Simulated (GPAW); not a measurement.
# K₂S: ε₂ on two meshes of k-points

K₂S, cubic, space group Fm3̄m (No. 225); a = 7.391 Å. Two runs with PBE in GPAW differ in the mesh of k-points. The plot shows ε₂, with Lorentzian lines of 0.30 eV full width. The finer run also keeps more bands (89 against 60), which lie too high to show in the plot.

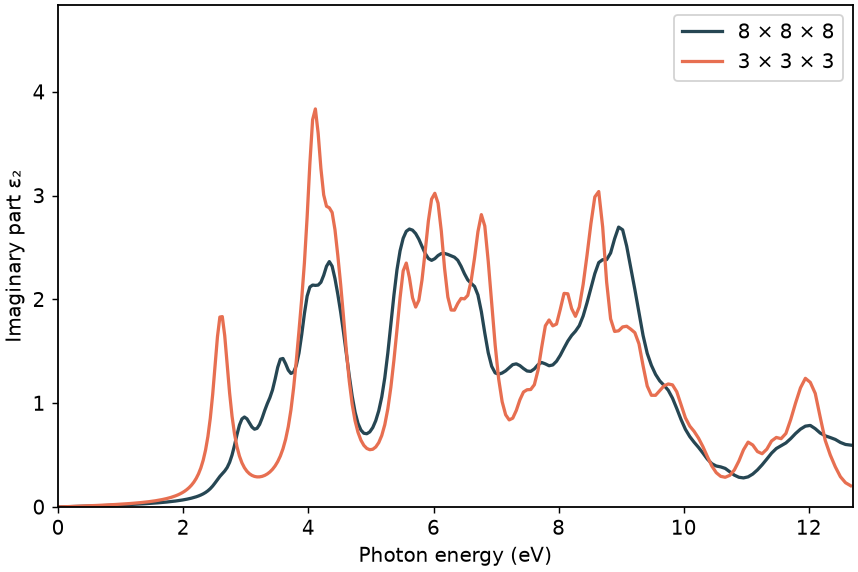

The two curves differ by up to 44 % of the tallest peak. The coarse mesh has peaks at 2.6, 4.1 and 12.0 eV where the fine one gives less than two thirds of the height. With few points each transition shows as a line of its own, so such peaks belong largely to the sampling, not to the crystal. The finer curve still shows ripples too, so it isn't settled either.

Values given without a source come from calculations.

Wall times in the study that this comes from, which may hold more runs than are used here (GPAW, PBE, K2S, 3 atoms, cutoff 500 eV), all on 1 thread of Arm Neoverse N1, shared host:

| run | k-mesh | local-field cutoff | wall time |
| --- | --- | --- | --- |
| SCF | 5×5×5 | – | 13 s |
| states at fixed density | 8×8×8 | – | 6.9 min |
| dielectric function | 8×8×8 | 60 eV | 50 s |
| states at fixed density | 3×3×3 | – | 30 s |
| dielectric function | 3×3×3 | 60 eV | 12 s |

Each time is that of one step. Some steps read the files of earlier runs, which need not all be listed here.
